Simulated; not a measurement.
# BaTe: doping and the phonons, part 2 of 3

Wanted: phonon shifts of BaTe against carrier density. The cell was relaxed beforehand at this level; its volume lies 10.0 % under that of the starting entry.

DFT LDA, scalar-relativistic, plane waves, PAW.

So far, highest frequency (cm⁻¹): step 4 (phonons, charge -0.2 e/cell) 111. The relaxed cell has a = 4.115 Å (conventional setting).

## 5. Self-consistent run, charge -0.08 e/cell

Contents of input.yaml:

```yaml
crystal:
  lattice:
    - [4.1149485534, 0.0, 0.0]
    - [0.0, 4.1149485534, 0.0]
    - [0.0, 0.0, 4.1149485534]
  atoms:
    - { symbol: Ba, position: [0.0, 0.0, 0.0] }
    - { symbol: Te, position: [0.5, 0.5, 0.5] }
total_charge: -0.08
kpoints:
  mp_grid: { grid: [8, 8, 8] }
hamiltonian:
  xc: lda
scf:
  occupations: { method: fermi_dirac, width: 0.1 }
  n_extra_bands: 8
output:
  forces: true
  stress: true
  eigenvalues: true
  populations: true
```

The run is started by

```bash
$ dft run input.yaml --threads 4 --pin off --max-ram 8192MiB --backend cpu --events-out ev --progress --plain --runs-dir out
```

Numbers of over 12 decimals in the logs are rounded to 6 here.

The program printed:

```text
[...]
Crystal: 2 atoms, lattice volume = 69.678 Å³
Basis set: ecut = 420 eV, 1357 PW (Γ)
Bands: 22, of which v1, the nominal top of the filled ones, is band 13 counted from 1 (12 counted from 0)
Symmetry: 48 space group operations
[...]
k-points: 35 of 512
[...]
k-point 2: bands = [... 9 lower, -0.7986, 6.9166, 8.7252, 8.7252, 10.2720, 11.7158, 14.1039, 14.4551, ... 5 higher]
  k-point 34: bands = [... 9 lower, -0.2429, 6.1088, 6.1088, 6.1088, 14.4217, 14.4217, 14.4217, 16.4241, ... 5 higher]
--- Löwdin populations: 2 sites ---
  site symbol       q [e]
     0     Ba      8.4381
     1     Te     17.2070
  spilling = 0.016674 (of n_electrons = 26.080000)
[key lines of the parts left out:]
SCF converged after 6 iterations
Free energy (F): -12609.381238 eV
Fermi energy:    10.300948 eV
P = ⅓ Tr σ = -0.9630 GPa (-9.630 kbar)
```

The job ended after 1.2 s (4 threads of Arm Neoverse V2, shared host; peak memory 0.38 GiB; 3.7 s of CPU time).

## 6. Phonons, charge -0.08 e/cell

input.yaml, the sections that differ from step 5:

```yaml
output:
  eigenvalues: true
phonons:
  method: dfpt
  qmesh: [2, 2, 2]
  temperatures: { t_max: 1000, t_step: 50 }
  qpath:
    path:
      - [[0.0, 0.0, 0.0], [0.0, 0.5, 0.0], [0.5, 0.5, 0.0], [0.0, 0.0, 0.0], [0.5, 0.5, 0.5], [0.0, 0.5, 0.0]]
      - [[0.5, 0.5, 0.5], [0.5, 0.5, 0.0]]
    npoints: 10
# crystal, total_charge, kpoints, hamiltonian, scf: as in step 5
```

The program printed:

```text
[...]
Crystal: 2 atoms, lattice volume = 69.678 Å³
Basis set: ecut = 420 eV, 1357 PW (Γ), exchange–correlation on 60×60×60 points (8 copies of the dense FFT grid, shifted against one another)
Bands: 22, of which v1, the nominal top of the filled ones, is band 13 counted from 1 (12 counted from 0)
Symmetry: 48 space group operations
k-points: 35 of 512
[...]
k-point 34: bands = [... 9 lower, -0.2430, 6.1087, 6.1087, 6.1087, 14.4217, 14.4217, 14.4217, 16.4241, ... 5 higher]
[...]
ASR residual: 2.055e-4 → 0.000e0 eV/Å²; symmetrization residual: 2.220e-6 eV/Å²
  ASR residual per site (eV/Å²): 2.05e-4 4.02e-8
  Γ frequencies (cm⁻¹): 0.00 0.00 0.00 84.51 84.51 84.51
--- Phonons (arbitrary-q DFPT): 4 irreducible q on the 2×2×2 mesh ---
[...]
interpolated dispersion: 62 rows × 6 modes
[...]
[key lines of the parts left out:]
SCF converged after 10 iterations
Free energy (F): -12609.381239 eV
Fermi energy:    10.300967 eV
```

Run time: 33 s. Hardware: 4 threads; peak memory 0.76 GiB; 2.1 min of CPU time.

No LO-TO term. Phonon branches along the path, in cm⁻¹:

```csv
point,branch 1,branch 2,branch 3,branch 4,branch 5,branch 6
Γ,0,0,0,84,84,84
X,43,43,69,69,108,113
M,33,52,68,68,105,105
Γ,0,0,0,84,84,84
R,85,85,85,95,95,95
X,43,43,69,69,108,113
jump to R,85,85,85,95,95,95
M,33,52,68,68,105,105
```

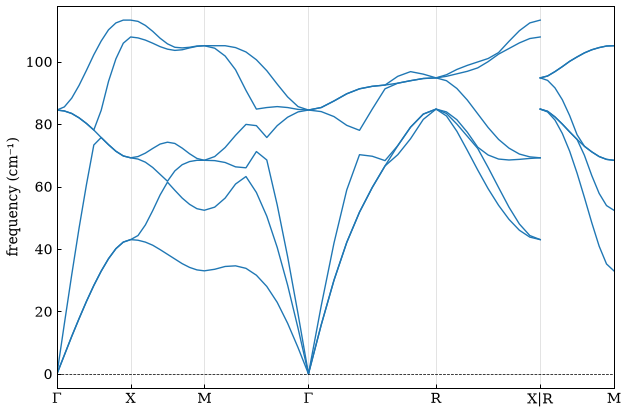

Phonon branches along the path.

Between step 4 and this run (charge -0.08 e/cell) the value for the highest frequency moves from 111 cm⁻¹ to 113 cm⁻¹ (+2 %).

## 7. Ground state, charge -0.02 e/cell

input.yaml, the sections that differ from step 6:

```yaml
total_charge: -0.02
output:
  forces: true
  stress: true
  eigenvalues: true
  populations: true
# crystal, kpoints, hamiltonian, scf: as in step 6
# phonons: removed
```

The program printed:

```text
[...]
Crystal: 2 atoms, lattice volume = 69.678 Å³
Basis set: ecut = 420 eV, 1357 PW (Γ)
Bands: 22, of which v1, the nominal top of the filled ones, is band 13 counted from 1 (12 counted from 0)
Symmetry: 48 space group operations
[...]
k-points: 35 of 512
[...]
k-point 2: bands = [... 9 lower, -0.7728, 6.9427, 8.7515, 8.7515, 10.2880, 11.7319, 14.1267, 14.4626, ... 5 higher]
  k-point 34: bands = [... 9 lower, -0.2117, 6.1342, 6.1342, 6.1342, 14.4416, 14.4416, 14.4416, 16.4327, ... 5 higher]
--- Löwdin populations: 2 sites ---
  site symbol       q [e]
     0     Ba      8.4322
     1     Te     17.2027
  spilling = 0.014799 (of n_electrons = 26.020000)
[key lines of the parts left out:]
SCF converged after 7 iterations
Free energy (F): -12609.992124 eV
Fermi energy:    10.008223 eV
P = ⅓ Tr σ = -0.2497 GPa (-2.497 kbar)
```

Run time: 1.2 s. Hardware: 4 threads; peak memory 0.38 GiB; 3.6 s of CPU time.

## 8. Phonons, charge -0.02 e/cell

input.yaml, the sections that differ from step 7:

```yaml
output:
  eigenvalues: true
phonons:
  method: dfpt
  qmesh: [2, 2, 2]
  temperatures: { t_max: 1000, t_step: 50 }
  qpath:
    path:
      - [[0.0, 0.0, 0.0], [0.0, 0.5, 0.0], [0.5, 0.5, 0.0], [0.0, 0.0, 0.0], [0.5, 0.5, 0.5], [0.0, 0.5, 0.0]]
      - [[0.5, 0.5, 0.5], [0.5, 0.5, 0.0]]
    npoints: 10
# crystal, total_charge, kpoints, hamiltonian, scf: as in step 7
```

The program printed:

```text
[...]
Crystal: 2 atoms, lattice volume = 69.678 Å³
Basis set: ecut = 420 eV, 1357 PW (Γ), exchange–correlation on 60×60×60 points (8 copies of the dense FFT grid, shifted against one another)
Bands: 22, of which v1, the nominal top of the filled ones, is band 13 counted from 1 (12 counted from 0)
Symmetry: 48 space group operations
k-points: 35 of 512
[...]
k-point 34: bands = [... 9 lower, -0.2118, 6.1341, 6.1341, 6.1341, 14.4416, 14.4416, 14.4416, 16.4328, ... 5 higher]
[...]
ASR residual: 2.421e-5 → 0.000e0 eV/Å²; symmetrization residual: 5.562e-6 eV/Å²
  ASR residual per site (eV/Å²): 2.42e-5 1.23e-5
  Γ frequencies (cm⁻¹): 0.00 0.00 0.00 79.13 79.13 79.13
--- Phonons (arbitrary-q DFPT): 4 irreducible q on the 2×2×2 mesh ---
[...]
interpolated dispersion: 62 rows × 6 modes
[...]
[key lines of the parts left out:]
SCF converged after 10 iterations
Free energy (F): -12609.992125 eV
Fermi energy:    10.008234 eV
```

The job ended after 34 s (4 threads; peak memory 0.76 GiB; 2.1 min of CPU time).

## 9. Self-consistent run, charge 0 e/cell

input.yaml, the sections that differ from step 8:

```yaml
output:
  forces: true
  stress: true
  eigenvalues: true
  populations: true
# crystal, kpoints, hamiltonian, scf: as in step 8
# total_charge: removed
# phonons: removed
```

The program printed:

```text
[...]
Crystal: 2 atoms, lattice volume = 69.678 Å³
Basis set: ecut = 420 eV, 1357 PW (Γ)
Bands: 21, of which v1, the nominal top of the filled ones, is band 13 counted from 1 (12 counted from 0)
Symmetry: 48 space group operations
[...]
k-points: 35 of 512
[...]
k-point 2: bands = [... 9 lower, -0.7650, 6.9510, 8.7596, 8.7596, 10.2938, 11.7377, 14.1343, 14.4656, ... 4 higher]
  k-point 34: bands = [... 9 lower, -0.2025, 6.1421, 6.1421, 6.1421, 14.4485, 14.4485, 14.4485, 16.4359, ... 4 higher]
--- Löwdin populations: 2 sites ---
  site symbol       q [e]
     0     Ba      8.4317
     1     Te     17.2005
  spilling = 0.014144 (of n_electrons = 26.000000)
[key lines of the parts left out:]
SCF converged after 6 iterations
Free energy (F): -12610.189889 eV
Fermi energy:    9.680829 eV
P = ⅓ Tr σ = 0.0050 GPa (0.050 kbar)
```

Elapsed: 0.95 s, on 4 threads; peak memory 0.37 GiB; 3.2 s of CPU time.

At this level the gap is 0.53 eV on the k-mesh of the self-consistent run, which can miss the band edges.

## 10. Phonons, charge 0 e/cell

input.yaml, the sections that differ from step 9:

```yaml
output:
  eigenvalues: true
phonons:
  method: dfpt
  qmesh: [2, 2, 2]
  temperatures: { t_max: 1000, t_step: 50 }
  qpath:
    path:
      - [[0.0, 0.0, 0.0], [0.0, 0.5, 0.0], [0.5, 0.5, 0.0], [0.0, 0.0, 0.0], [0.5, 0.5, 0.5], [0.0, 0.5, 0.0]]
      - [[0.5, 0.5, 0.5], [0.5, 0.5, 0.0]]
    npoints: 10
# crystal, kpoints, hamiltonian, scf: as in step 9
```

The program printed:

```text
[...]
Crystal: 2 atoms, lattice volume = 69.678 Å³
Basis set: ecut = 420 eV, 1357 PW (Γ), exchange–correlation on 60×60×60 points (8 copies of the dense FFT grid, shifted against one another)
Bands: 21, of which v1, the nominal top of the filled ones, is band 13 counted from 1 (12 counted from 0)
Symmetry: 48 space group operations
k-points: 35 of 512
[...]
optical modes at Γ + LO–TO along q̂ = [0.0000, 1.0000, 0.0000]:
      ω (cm⁻¹)  modes    IR ((D/Å)²/amu)
         75.75      2             6.9031
        130.67      1             3.4515
  optical modes at Γ + LO–TO along q̂ = [0.0000, 0.0000, 1.0000]:
      ω (cm⁻¹)  modes    IR ((D/Å)²/amu)
         75.75      2             6.9031
        130.67      1             3.4515
--- Phonons (arbitrary-q DFPT): 4 irreducible q on the 2×2×2 mesh ---
[...]
interpolated dispersion: 63 rows × 6 modes
[...]
[key lines of the parts left out:]
SCF converged after 9 iterations
Free energy (F): -12610.189889 eV
Fermi energy:    9.680791 eV
```

Wall time 44 s (4 threads); peak memory 0.76 GiB.

## 11. Self-consistent run, charge 0.02 e/cell

input.yaml, the sections that differ from step 10:

```yaml
total_charge: 0.02
output:
  forces: true
  stress: true
  eigenvalues: true
  populations: true
# crystal, kpoints, hamiltonian, scf: as in step 10
# phonons: removed
```

The program printed:

```text
[...]
Crystal: 2 atoms, lattice volume = 69.678 Å³
Basis set: ecut = 420 eV, 1357 PW (Γ)
Bands: 21, of which v1, the nominal top of the filled ones, is band 13 counted from 1 (12 counted from 0)
Symmetry: 48 space group operations
[...]
k-points: 35 of 512
[...]
k-point 2: bands = [... 9 lower, -0.7713, 6.9506, 8.7562, 8.7562, 10.3035, 11.7457, 14.1376, 14.4723, ... 4 higher]
  k-point 34: bands = [... 9 lower, -0.2123, 6.1418, 6.1418, 6.1418, 14.4561, 14.4561, 14.4561, 16.4394, ... 4 higher]
--- Löwdin populations: 2 sites ---
  site symbol       q [e]
     0     Ba      8.4306
     1     Te     17.1863
  spilling = 0.013976 (of n_electrons = 25.980000)
[key lines of the parts left out:]
SCF converged after 6 iterations
Free energy (F): -12610.379474 eV
Fermi energy:    9.370340 eV
P = ⅓ Tr σ = 0.1736 GPa (1.736 kbar)
```

Elapsed: 1.1 s, on 4 threads; peak memory 0.38 GiB.

## 12. Phonons, charge 0.02 e/cell

input.yaml, the sections that differ from step 11:

```yaml
output:
  eigenvalues: true
phonons:
  method: dfpt
  qmesh: [2, 2, 2]
  temperatures: { t_max: 1000, t_step: 50 }
  qpath:
    path:
      - [[0.0, 0.0, 0.0], [0.0, 0.5, 0.0], [0.5, 0.5, 0.0], [0.0, 0.0, 0.0], [0.5, 0.5, 0.5], [0.0, 0.5, 0.0]]
      - [[0.5, 0.5, 0.5], [0.5, 0.5, 0.0]]
    npoints: 10
# crystal, total_charge, kpoints, hamiltonian, scf: as in step 11
```

The program printed:

```text
[...]
Crystal: 2 atoms, lattice volume = 69.678 Å³
Basis set: ecut = 420 eV, 1357 PW (Γ), exchange–correlation on 60×60×60 points (8 copies of the dense FFT grid, shifted against one another)
Bands: 21, of which v1, the nominal top of the filled ones, is band 13 counted from 1 (12 counted from 0)
Symmetry: 48 space group operations
k-points: 35 of 512
[...]
k-point 34: bands = [... 9 lower, -0.2125, 6.1417, 6.1417, 6.1417, 14.4560, 14.4560, 14.4560, 16.4393, ... 4 higher]
[...]
ASR residual: 2.780e-5 → 0.000e0 eV/Å²; symmetrization residual: 2.904e-5 eV/Å²
  ASR residual per site (eV/Å²): 2.78e-5 8.29e-6
  Γ frequencies (cm⁻¹): 0.00 0.00 0.00 77.09 77.09 77.09
--- Phonons (arbitrary-q DFPT): 4 irreducible q on the 2×2×2 mesh ---
[...]
interpolated dispersion: 62 rows × 6 modes
[...]
[key lines of the parts left out:]
SCF converged after 10 iterations
Free energy (F): -12610.379474 eV
Fermi energy:    9.370193 eV
```

The job ended after 31 s (4 threads; peak memory 0.75 GiB; 1.9 min of CPU time).

No LO-TO term. The phonon branches at the labelled points (cm⁻¹):

| point | branch 1 | branch 2 | branch 3 | branch 4 | branch 5 | branch 6 |
| --- | --- | --- | --- | --- | --- | --- |
| Γ | 0 | 0 | 0 | 77 | 77 | 77 |
| X | 40 | 40 | 66 | 66 | 108 | 112 |
| M | 27 | 45 | 67 | 67 | 105 | 105 |
| Γ | 0 | 0 | 0 | 77 | 77 | 77 |
| R | 82 | 82 | 82 | 94 | 94 | 94 |
| X | 40 | 40 | 66 | 66 | 108 | 112 |
| jump to R | 82 | 82 | 82 | 94 | 94 | 94 |
| M | 27 | 45 | 67 | 67 | 105 | 105 |

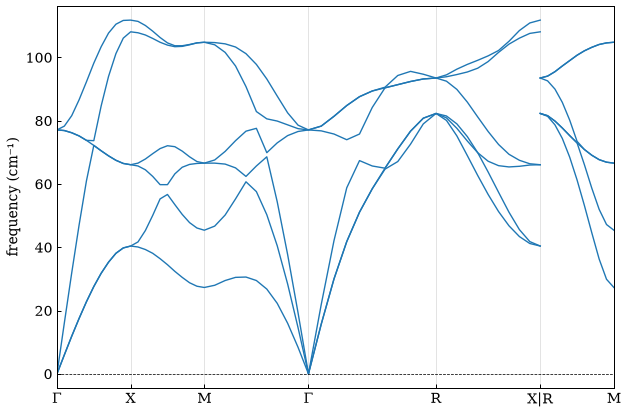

Phonon branches along the path.

Between step 4 and this run (charge 0.02 e/cell) the value for the highest frequency moves from 111 cm⁻¹ to 112 cm⁻¹.

## 13. Ground state, charge 0.08 e/cell

input.yaml, the sections that differ from step 12:

```yaml
total_charge: 0.08
output:
  forces: true
  stress: true
  eigenvalues: true
  populations: true
# crystal, kpoints, hamiltonian, scf: as in step 12
# phonons: removed
```

The program printed:

```text
[...]
Crystal: 2 atoms, lattice volume = 69.678 Å³
Basis set: ecut = 420 eV, 1357 PW (Γ)
Bands: 21, of which v1, the nominal top of the filled ones, is band 13 counted from 1 (12 counted from 0)
Symmetry: 48 space group operations
[...]
k-points: 35 of 512
[...]
k-point 2: bands = [... 9 lower, -0.7922, 6.9482, 8.7442, 8.7442, 10.3326, 11.7698, 14.1466, 14.4925, ... 4 higher]
  k-point 34: bands = [... 9 lower, -0.2443, 6.1396, 6.1396, 6.1396, 14.4785, 14.4785, 14.4785, 16.4495, ... 4 higher]
--- Löwdin populations: 2 sites ---
  site symbol       q [e]
     0     Ba      8.4271
     1     Te     17.1409
  spilling = 0.013581 (of n_electrons = 25.920000)
[key lines of the parts left out:]
SCF converged after 6 iterations
Free energy (F): -12610.933811 eV
Fermi energy:    9.146306 eV
P = ⅓ Tr σ = 0.6945 GPa (6.945 kbar)
```

Elapsed: 1.1 s, on 4 threads; peak memory 0.38 GiB; 3.4 s of CPU time.

## 14. Phonons, charge 0.08 e/cell

input.yaml, the sections that differ from step 13:

```yaml
output:
  eigenvalues: true
phonons:
  method: dfpt
  qmesh: [2, 2, 2]
  temperatures: { t_max: 1000, t_step: 50 }
  qpath:
    path:
      - [[0.0, 0.0, 0.0], [0.0, 0.5, 0.0], [0.5, 0.5, 0.0], [0.0, 0.0, 0.0], [0.5, 0.5, 0.5], [0.0, 0.5, 0.0]]
      - [[0.5, 0.5, 0.5], [0.5, 0.5, 0.0]]
    npoints: 10
# crystal, total_charge, kpoints, hamiltonian, scf: as in step 13
```

The program printed:

```text
[...]
Crystal: 2 atoms, lattice volume = 69.678 Å³
Basis set: ecut = 420 eV, 1357 PW (Γ), exchange–correlation on 60×60×60 points (8 copies of the dense FFT grid, shifted against one another)
Bands: 21, of which v1, the nominal top of the filled ones, is band 13 counted from 1 (12 counted from 0)
Symmetry: 48 space group operations
k-points: 35 of 512
[...]
k-point 34: bands = [... 9 lower, -0.2445, 6.1395, 6.1395, 6.1395, 14.4785, 14.4785, 14.4785, 16.4496, ... 4 higher]
[...]
ASR residual: 7.861e-5 → 0.000e0 eV/Å²; symmetrization residual: 3.023e-5 eV/Å²
  ASR residual per site (eV/Å²): 9.66e-6 7.86e-5
  Γ frequencies (cm⁻¹): 0.00 0.00 0.00 81.30 81.30 81.30
--- Phonons (arbitrary-q DFPT): 4 irreducible q on the 2×2×2 mesh ---
[...]
interpolated dispersion: 62 rows × 6 modes
[...]
[key lines of the parts left out:]
SCF converged after 9 iterations
Free energy (F): -12610.933812 eV
Fermi energy:    9.146180 eV
```

Run time: 31 s. Hardware: 4 threads; peak memory 0.74 GiB.

## 15. Ground state, charge 0.2 e/cell

input.yaml, the sections that differ from step 14:

```yaml
total_charge: 0.2
output:
  forces: true
  stress: true
  eigenvalues: true
  populations: true
# crystal, kpoints, hamiltonian, scf: as in step 14
# phonons: removed
```

The program printed:

```text
[...]
Crystal: 2 atoms, lattice volume = 69.678 Å³
Basis set: ecut = 420 eV, 1357 PW (Γ)
Bands: 21, of which v1, the nominal top of the filled ones, is band 13 counted from 1 (12 counted from 0)
Symmetry: 48 space group operations
[...]
k-points: 35 of 512
[...]
k-point 2: bands = [... 9 lower, -0.8317, 6.9442, 8.7213, 8.7213, 10.3908, 11.8180, 14.1656, 14.5333, ... 4 higher]
  k-point 34: bands = [... 9 lower, -0.3062, 6.1360, 6.1360, 6.1360, 14.5233, 14.5233, 14.5233, 16.4704, ... 4 higher]
--- Löwdin populations: 2 sites ---
  site symbol       q [e]
     0     Ba      8.4198
     1     Te     17.0496
  spilling = 0.012815 (of n_electrons = 25.800000)
[key lines of the parts left out:]
SCF converged after 6 iterations
Free energy (F): -12612.018045 eV
Fermi energy:    8.946170 eV
P = ⅓ Tr σ = 1.7497 GPa (17.497 kbar)
```

Wall time 1.1 s (4 threads); peak memory 0.38 GiB.

(Part 2 of 3 ends here.)

[Launcher and loader lines and one remark on files are left out of these logs.]

[Logs are printed without paths, hosts, clocks, repeated set-up lines and the standing remarks that a program may print on its own settings, such as how far it seeks lower states.]

[Hosts, paths, dates, database ids (printed as entryN), source tags and the programs' standing remarks are cut or masked in the printed files.]
